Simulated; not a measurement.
# CH₅ (doublet): wave-function methods side by side at distance C1–H5 along a hydrogen transfer = 1.311 Å, 6-31G, part 2 of 2

Gaussian basis; 6-31G, core rule «outside noble gas», up to 1 orbitals frozen. Earlier steps stand in the parts before.

### Step 9. CCSDTQ on ROHF

Input file in.yaml:

```yaml
crystal:
  periodic: [false, false, false]
  atoms:
    - {symbol: C, position_ang: [-0.152126, 0.000000, 0.000000]}
    - {symbol: H, position_ang: [-0.515332, 1.027301, 0.000000]}
    - {symbol: H, position_ang: [-0.515332, -0.513650, 0.889668]}
    - {symbol: H, position_ang: [-0.515332, -0.513650, -0.889669]}
    - {symbol: H, position_ang: [1.158874, 0.000000, 0.000000]}
    - {symbol: H, position_ang: [2.199874, 0.000000, 0.000000]}
basis:
  gaussian: {orbitals: 6-31G}
magnetization: {spin_polarized: false, initial_magnetization: 1}
correlation: {method: ccsdtq, electrons: outside_noble_gas}
```

The run is started by

```console
> dft run in.yaml --threads 1 --pin off --events-out ev --progress --plain --max-ram 2393MiB
```

The program printed, shortened:

```text
Functional definition: HF
  name "HF"
  cite "Fock, Z. Phys. 61, 126 (1930) doi:10.1007/BF01340294"
  parent pbe
[...]
442 factors; integrals over basis functions are off by at most 1.5e-7 eV
[...]
mean field -1105.62552073 eV, -40.6309884671 hartree, gradient 1.4e-6 eV, S^2 0.750000; 1 other end points of the search recorded, 0 dependent functions left out
[...]
1 core orbitals not correlated: weight in the atoms' cores, before any rotation towards them, 1.000 or more for the frozen orbitals, at most 0.000 for the correlated occupied ones
reference -1105.62552073 eV, -40.6309884671 hartree; 5, 4 occupied and 13, 14 virtual orbitals, 442 factors
second order -2.92261206 eV of doubles, -0.10791487 eV of singles
cycle   1  -3.43051649 eV  change   -4.0e-1 eV  update   5.4e-2
[...]
cycle  14  -3.72854372 eV  change    1.5e-7 eV  update   2.0e-7
Total energy: -1109.35406445 eV, -40.7680099213 hartree
```

It took 24 s on 1 thread of Arm Neoverse V2, shared host; peak memory 0.29 GiB.

From the report: correlation -3.7285 eV; T1 0.024; largest double amplitude 0.08.

### Step 10. CASSCF and MRCISD+Q, 3 electrons in 3 orbitals

in.yaml, as its differences from that of step 9:

```diff
@@ -12,2 +12,2 @@
 magnetization: {spin_polarized: false, initial_magnetization: 1}
-correlation: {method: ccsdtq, electrons: outside_noble_gas}
+correlation: {method: fic_mrcisd_q, electrons: outside_noble_gas, active_space: {window: {electrons: 3, orbitals: 3}}}
```

The command is unchanged.

The program printed, shortened:

```text
Functional definition: HF
  name "HF"
  cite "Fock, Z. Phys. 61, 126 (1930) doi:10.1007/BF01340294"
  parent pbe
[...]
287 factors; integrals over basis functions are off by at most 5.5e-4 eV
[...]
mean field -1105.62545866 eV, -40.6309861858 hartree, gradient 1.4e-6 eV, S^2 0.750000; 0 other end points of the search recorded, 0 dependent functions left out
reference -1105.62545866 eV, -40.6309861858 hartree; 6, 5 occupied and 13, 14 virtual orbitals, 287 factors
state -1106.36900146 eV, -40.6583108799 hartree
contracted CI cycle   1: correlation 0.00000000 eV, 0.0000000000 hartree, residual 1.36e1 eV
contracted CI cycle   2: correlation -2.70519412 eV, -0.0994140502 hartree, residual 2.57e0 eV
contracted CI cycle   3: correlation -2.81726152 eV, -0.1035324511 hartree, residual 6.00e-1 eV
contracted CI cycle   4: correlation -2.82389237 eV, -0.1037761306 hartree, residual 1.35e-1 eV
[...]
contracted CI cycle   6: correlation -3.09102665 eV, -0.1135931343 hartree, residual 3.51e-2 eV
contracted CI cycle   7: correlation -3.09104956 eV, -0.1135939763 hartree, residual 1.26e-2 eV
contracted CI cycle   8: correlation -3.09105251 eV, -0.1135940844 hartree, residual 4.34e-3 eV
contracted CI cycle   9: correlation -3.09105283 eV, -0.1135940964 hartree, residual 1.40e-3 eV
contracted CI cycle  10: correlation -3.09105287 eV, -0.1135940977 hartree, residual 3.90e-4 eV
state -1106.05802180 eV, -40.6468825882 hartree; corrected -1109.34116725 eV, -40.7675359579 hartree
state -1106.05802180 eV, -40.6468825882 hartree; corrected -1109.34116725 eV, -40.7675359579 hartree
the orbitals are reached from a further start. From the first start the search ends at -1106.36900108 eV, -40.6583108657 hartree
WARN: the results are in doubt because another end's mean lies 0.311 eV lower, and its corrected mean 0.011 eV higher
Total energy: -1109.34116725 eV, -40.7675359579 hartree
In doubt: another end's mean lies 0.311 eV lower, and its corrected mean 0.011 eV higher
```

It took 0.3 s on 1 thread of Arm Neoverse V2, shared host.

From the report: 9 determinants; active occupations 1.98, 1.00, 0.02. Mind the lines of doubt at the end of the log.

### Step 11. CASSCF and NEVPT2, 3 electrons in 3 orbitals

in.yaml, as its differences from that of step 10:

```diff
@@ -12,2 +12,2 @@
 magnetization: {spin_polarized: false, initial_magnetization: 1}
-correlation: {method: fic_mrcisd_q, electrons: outside_noble_gas, active_space: {window: {electrons: 3, orbitals: 3}}}
+correlation: {method: sc_nevpt2, electrons: outside_noble_gas, active_space: {window: {electrons: 3, orbitals: 3}}}
```

The command is unchanged.

The program printed, shortened:

```text
Functional definition: HF
  name "HF"
  cite "Fock, Z. Phys. 61, 126 (1930) doi:10.1007/BF01340294"
  parent pbe
[...]
287 factors; integrals over basis functions are off by at most 5.5e-4 eV
[...]
mean field -1105.62545866 eV, -40.6309861858 hartree, gradient 1.4e-6 eV, S^2 0.750000; 0 other end points of the search recorded, 0 dependent functions left out
reference -1105.62545866 eV, -40.6309861858 hartree; 6, 5 occupied and 13, 14 virtual orbitals, 287 factors
state -1106.36900146 eV, -40.6583108799 hartree
state -1106.36900146 eV, -40.6583108799 hartree; corrected -1108.83509611 eV, -40.7489381866 hartree
state -1106.05802180 eV, -40.6468825882 hartree
state -1106.05802180 eV, -40.6468825882 hartree; corrected -1108.72892331 eV, -40.7450364080 hartree
state -1106.36900146 eV, -40.6583108799 hartree; corrected -1108.83509611 eV, -40.7489381866 hartree
Total energy: -1108.83509611 eV, -40.7489381866 hartree
```

It took 0.15 s on 1 thread of Arm Neoverse V2, shared host.

From the report: 9 determinants; active occupations 1.97, 1.00, 0.03.

### Step 12. CASSCF and MRCISD+Q, 9 electrons in 9 orbitals

in.yaml, as its differences from that of step 11:

```diff
@@ -12,2 +12,2 @@
 magnetization: {spin_polarized: false, initial_magnetization: 1}
-correlation: {method: sc_nevpt2, electrons: outside_noble_gas, active_space: {window: {electrons: 3, orbitals: 3}}}
+correlation: {method: fic_mrcisd_q, electrons: outside_noble_gas, active_space: {window: {electrons: 9, orbitals: 9}, shells: [{species: C, l: s, shell: 2}, {species: C, l: p, shell: 2}, {species: H, l: s, shell: 1}]}}
```

The command is unchanged.

The program printed, shortened:

```text
Functional definition: HF
  name "HF"
  cite "Fock, Z. Phys. 61, 126 (1930) doi:10.1007/BF01340294"
  parent pbe
[...]
442 factors; integrals over basis functions are off by at most 1.5e-7 eV
[...]
mean field -1105.62552073 eV, -40.6309884671 hartree, gradient 1.4e-6 eV, S^2 0.750000; 0 other end points of the search recorded, 0 dependent functions left out
reference -1105.62552073 eV, -40.6309884671 hartree; 6, 5 occupied and 13, 14 virtual orbitals, 442 factors
state -1108.22363157 eV, -40.7264672793 hartree
contracted CI cycle   1: correlation 0.00000000 eV, 0.0000000000 hartree, residual 8.26e0 eV
contracted CI cycle   2: correlation -1.05842443 eV, -0.0388963802 hartree, residual 1.75e0 eV
contracted CI cycle   3: correlation -1.10507388 eV, -0.0406107162 hartree, residual 3.13e-1 eV
contracted CI cycle   4: correlation -1.10652791 eV, -0.0406641506 hartree, residual 7.08e-2 eV
contracted CI cycle   5: correlation -1.10659794 eV, -0.0406667241 hartree, residual 1.50e-2 eV
contracted CI cycle   6: correlation -1.10660076 eV, -0.0406668280 hartree, residual 3.02e-3 eV
contracted CI cycle   7: correlation -1.10660089 eV, -0.0406668326 hartree, residual 5.90e-4 eV
state -1108.22363157 eV, -40.7264672793 hartree; corrected -1109.35171229 eV, -40.7679234811 hartree
Total energy: -1109.35171229 eV, -40.7679234811 hartree
Checks for a lower state left out: starts, orbital_swaps
```

Wall time 3.5 s (1 thread of Arm Neoverse V2, shared host); peak memory 0.31 GiB.

From the report: 8,036 determinants; active occupations 1.98, 1.98, 1.98, 1.97, 1.00, 0.03, 0.02, 0.02, 0.02.

### Step 13. CASSCF and NEVPT2, 9 electrons in 9 orbitals

in.yaml, as its differences from that of step 12:

```diff
@@ -12,2 +12,2 @@
 magnetization: {spin_polarized: false, initial_magnetization: 1}
-correlation: {method: fic_mrcisd_q, electrons: outside_noble_gas, active_space: {window: {electrons: 9, orbitals: 9}, shells: [{species: C, l: s, shell: 2}, {species: C, l: p, shell: 2}, {species: H, l: s, shell: 1}]}}
+correlation: {method: sc_nevpt2, electrons: outside_noble_gas, active_space: {window: {electrons: 9, orbitals: 9}, shells: [{species: C, l: s, shell: 2}, {species: C, l: p, shell: 2}, {species: H, l: s, shell: 1}]}}
```

Launched as before.

The program printed:

```text
Functional definition: HF
  name "HF"
  cite "Fock, Z. Phys. 61, 126 (1930) doi:10.1007/BF01340294"
  parent pbe
  exchange = exact_x
  correlation = 0
442 factors; integrals over basis functions are off by at most 1.5e-7 eV
mean field evaluation 1: about -1104.9072 eV, gradient 1.3e1 eV
mean field evaluation 2: about -1104.9031 eV, gradient 1.3e1 eV
mean field evaluation 4: about -1105.5692 eV, gradient 2.0e0 eV
mean field evaluation 8: about -1105.6255 eV, gradient 3.7e-2 eV
mean field -1105.62552073 eV, -40.6309884671 hartree, gradient 1.4e-6 eV, S^2 0.750000; 0 other end points of the search recorded, 0 dependent functions left out
reference -1105.62552073 eV, -40.6309884671 hartree; 6, 5 occupied and 13, 14 virtual orbitals, 442 factors
state -1108.22363157 eV, -40.7264672793 hartree
state -1108.22363157 eV, -40.7264672793 hartree; corrected -1109.09941722 eV, -40.7586518084 hartree
Total energy: -1109.09941722 eV, -40.7586518084 hartree
Checks for a lower state left out: starts, orbital_swaps
```

Run time: 2.3 s. Hardware: 1 thread of Arm Neoverse V2, shared host.

From the report: 8,036 determinants; active occupations 1.98, 1.98, 1.98, 1.97, 1.00, 0.03, 0.02, 0.02, 0.02.

### Step 14. How many determinants matter

Natural occupations of the CASSCF valence state about the gap (report; correlated orbitals 1 to 9): 1.983, 1.976, 1.976, 1.965, 1.000, 0.035, 0.022, 0.022, 0.020. The count of effectively unpaired electrons, Σ n²(2 − n)², is 1.02; a single determinant of this spin has 1.

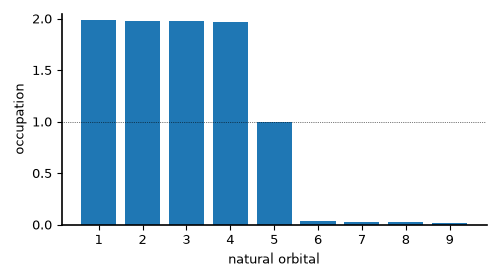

Natural occupations of the CASSCF valence state.

### Step 15. Misses and costs

The yardstick is RCCSDTQ, where the cluster series has nearly closed. Rows without a time come out of other runs: HF, MP2 and CCSD of CCSD(T), CCSDT of CCSDT(Q), CASSCF and MRCISD of the multireference runs. The times of RCCSD(T), UCCSD(T) include forces.

Differences are taken before rounding.

```csv
method,energy from the lowest RHF (meV),from RCCSDTQ (meV),time
RHF,0.0,+3728.6,
UHF,-247.5,+3481.1,
RMP2,-3030.5,+698.1,
UMP2,-3017.4,+711.2,
CISD,-3483.9,+244.7,0.33 s
RCCSD,-3659.8,+68.8,
UCCSD,-3664.0,+64.6,
RCCSD(T),-3717.8,+10.8,0.42 s
UCCSD(T),-3717.0,+11.6,0.42 s
BCCD(T),-3717.3,+11.3,0.36 s
RCCSDT,-3725.8,+2.8,
UCCSDT,-3726.1,+2.5,
RCCSDT(Q),-3728.7,-0.1,2.4 s
UCCSDT(Q),-3728.9,-0.3,2 s
RCCSDTQ,-3728.6,0,24 s
CASSCF pair,-743.5,+2985.1,
NEVPT2 pair,-3209.6,+519.0,0.15 s
CASSCF valence,-2598.2,+1130.4,
NEVPT2 valence,-3474.0,+254.6,2.3 s
MRCISD valence,-3704.8,+23.8,
MRCISD+Q valence,-3726.3,+2.4,3.5 s
```

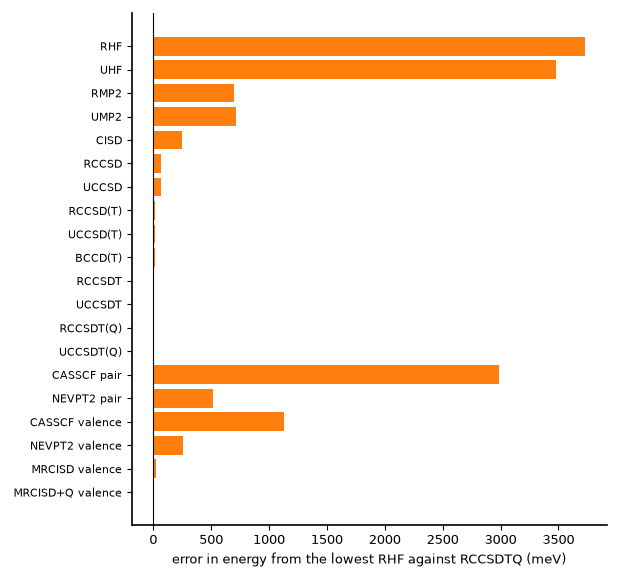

Deviations from RCCSDTQ, method by method.

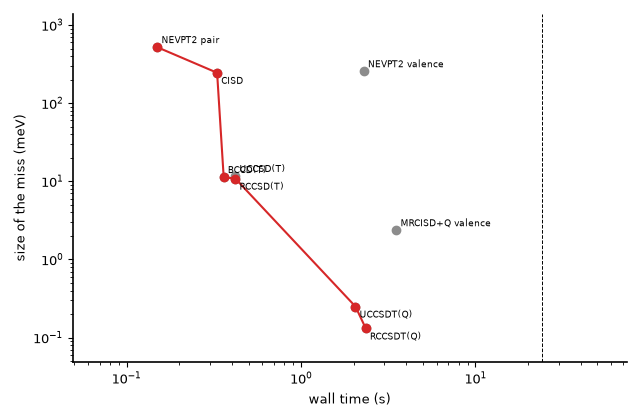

Miss against cost. Red marks the levels that no quicker level drawn beats (of those quicker than the yardstick), and the dashed line is the time of RCCSDTQ. Times are from a shared host. Runs this short are mostly start-up, so their order is noise.

Not comparable, so not listed: CASSCF and MRCISD+Q, 3 electrons in 3 orbitals (they don't share determinant, frozen orbitals or solution with the rows shown, or repeat one).

### Step 16. Summary of results

This closing draws on all 2 parts.

```
                         quantity                                                                                                value
     RCCSDTQ below the RHF energy                                                                                           -3.7286 eV
                RMP2 from RCCSDTQ                                                                                           +698.1 meV
                UMP2 from RCCSDTQ                                                                                           +711.2 meV
               RCCSD from RCCSDTQ                                                                                            +68.8 meV
            RCCSD(T) from RCCSDTQ                                                                                            +10.8 meV
            UCCSD(T) from RCCSDTQ                                                                                            +11.6 meV
           RCCSDT(Q) from RCCSDTQ                                                                                             -0.1 meV
           UCCSDT(Q) from RCCSDTQ                                                                                             -0.3 meV
         NEVPT2 pair from RCCSDTQ                                                                                           +519.0 meV
      NEVPT2 valence from RCCSDTQ                                                                                           +254.6 meV
    MRCISD+Q valence from RCCSDTQ                                                                                             +2.4 meV
levels within 1 kcal/mol (43 meV)  RCCSD(T), UCCSD(T), BCCD(T), RCCSDT, UCCSDT, RCCSDT(Q), UCCSDT(Q), MRCISD valence, MRCISD+Q valence
                    T1 diagnostic                                                                                                0.023
   effectively unpaired electrons                                                                                                 1.02
```

RCCSD(T) lands +10.8 meV from the yardstick (0.3 % of the correlation energy). One determinant dominates. Of the multireference levels listed MRCISD+Q valence comes nearest in total energy (+2.4 meV), which doesn't show that its space is the better one. These misses are within one basis, not against nature; the frozen cores of restricted and unrestricted runs differ, which can shift their rows.
